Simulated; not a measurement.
**Single-point calculation, with input and output: CuCl2 (charge −1)**

The run: single-point calculation of CuCl2, charge −1. Method and program: UKS r2SCAN-D4/def2-TZVPD.

The geometry comes from this level: B3LYP-D4/def2-TZVPD.

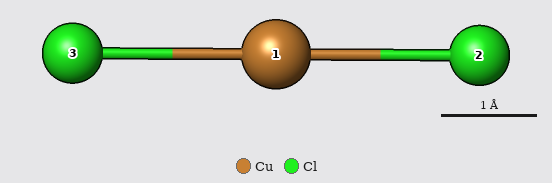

The structure as given in the input (ball-and-stick view, seen on its broad side; atoms are numbered from 1 in the order of the input). Sticks mark near contacts. Bond lengths as drawn: Cl–Cu 2.16 Å.

Input file
```yaml
crystal:
  periodic: [false, false, false]
  atoms:
    - {symbol: Cu, position_ang: [0.000165, -0.000031, -0.000030]}
    - {symbol: Cl, position_ang: [-0.190367, -2.141612, 0.176250]}
    - {symbol: Cl, position_ang: [0.190202, 2.141653, -0.176230]}
basis:
  gaussian: {orbitals: def2-TZVPD, initial_orbitals: start.molden}
total_charge: -1
magnetization: {spin_polarized: true, initial_magnetization: 0}
hamiltonian: {xc: r2scan, dispersion: d4}
scf: {omitted_lower_state_checks: [starts]}
output: {orbitals: {seedname: orbitals}}
```

Launched with:
```bash
dft run in.yaml --threads 4 --pin off --events-out ev --progress --plain --max-ram 3916MiB
```

The program's output
```
Functional definition: r2SCAN
  name "r2SCAN"
  cite "Furness, Kaplan, Ning, Perdew & Sun, J. Phys. Chem. Lett. 11, 8208 (2020) doi:10.1021/acs.jpclett.0c02405"
  cite "Furness, Kaplan, Ning, Perdew & Sun, J. Phys. Chem. Lett. 11, 9248 (2020) doi:10.1021/acs.jpclett.0c03077"
  parent r2scan
  parameter k0 = 0.174
  parameter k1 = 0.065
  parameter a1 = 4.9479
  exchange = r2scan_x(k0 = k0, k1 = k1, a1 = a1)
  correlation = r2scan_c
these checks for a lower state are left out or cut short: starts
1029 factors; their error is unknown
mean field evaluation 1: about -69690.9774 eV, gradient 6.8e0 eV
mean field evaluation 2: about -69691.0252 eV, gradient 1.2e-1 eV
mean field evaluation 4: about -69691.0045 eV, gradient 5.2e-4 eV
mean field evaluation 8: about -69691.0045 eV, gradient 5.7e-6 eV
mean field -69691.00448337 eV, -2561.0971765042 hartree, gradient 5.7e-6 eV, S^2 0.000000; 0 other end points of the search recorded, 0 dependent functions left out
reference -69691.00452221 eV, -2561.0971779318 hartree; 32, 32 occupied and 108, 108 virtual orbitals, 1029 factors
Total energy: -69691.02099948 eV, -2561.0977834601 hartree
Checks for a lower state left out: starts
```

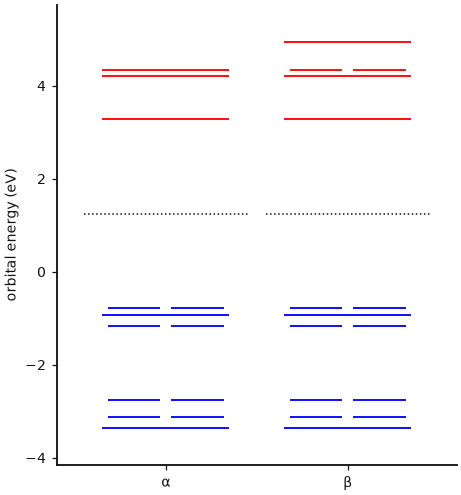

Orbital energies near the frontier for α and β spins; the dotted line parts filled from empty levels, and levels within 0.02 eV of each other stand side by side. α: highest filled −0.78 eV, lowest empty 3.28 eV, 4.06 eV apart; β: highest filled −0.78 eV, lowest empty 3.28 eV, 4.06 eV apart.

Results in brief

- outcome: converged
- total energy: −69691.0210 eV
- mean-field energy: −69691.0045 eV
- dispersion energy: −0.0165 eV
- SCF solution under orbital rotations: stable
- HOMO: −0.78 eV
- LUMO: 3.28 eV
- hardware: 4 threads of Intel Xeon @ 2.50GHz, 15 GiB of memory available, shared host
- wall time: 3.4 s (CPU time 11 s)
- peak memory: 0.29 GiB
